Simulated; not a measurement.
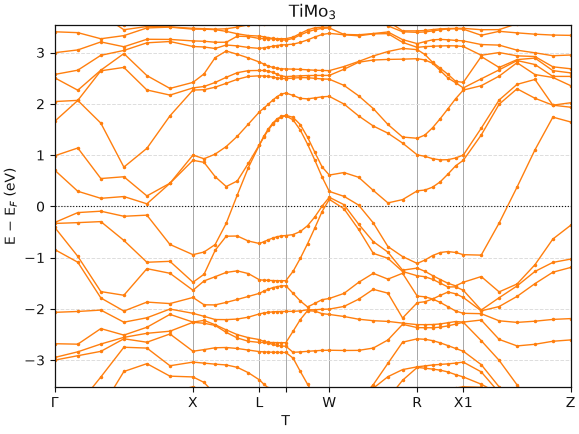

Band structure. Energies are counted from the Fermi level. The path runs straight from each named point to the next. The path has few k points, so lines between them are rough.

The material is TiMo₃, space group Immm, 4 atoms in the primitive cell; a = 5.24 Å, b = 5.24 Å, c = 5.24 Å, α = 144.81°, β = 130.06°, γ = 62.56°.

Computed with an electronic-structure code: r2SCAN, all-electron LAPW, no spin polarisation, no spin-orbit coupling, 10×10×10 k mesh, Fermi-Dirac smearing of 0.05 eV.

Question: Is there a gap at the Fermi level?

Answer: A metal: bands cross the Fermi level along this path.

Question: Which levels at T lie nearest to the Fermi level?

Answer: At T the nearest levels lie 0.57 eV below and 1.76 eV above the Fermi level.

The cell comes from a database of computed structures, and whether it is the stable form of this composition wasn't checked. Bands are joined in order of energy, so crossings between the computed points show as kinks or gaps. In reduced coordinates of the cell that was run, X is (−0.281, 0.281, 0.281), L is (−0.092, 0.092, 0.47), T is (0, 0, 0.5), W is (0.25, 0.25, 0.25), R is (0, 0.5, 0), X1 is (0.281, 0.719, −0.281) and Z is (0.5, 0.5, −0.5).

Timing: the r2SCAN band structure behind this (4 atoms in its input) took 2.1 min of wall time on 2 threads of Intel Xeon Platinum 8375C (Ice Lake), with a peak memory of 1.4 GiB. The command was `dft run input.yaml --threads 2 --pin off --max-ram 8192MiB --backend cpu --events-out ev --progress --plain --runs-dir out`. The host was shared, so the time is rough. The program was a development build.
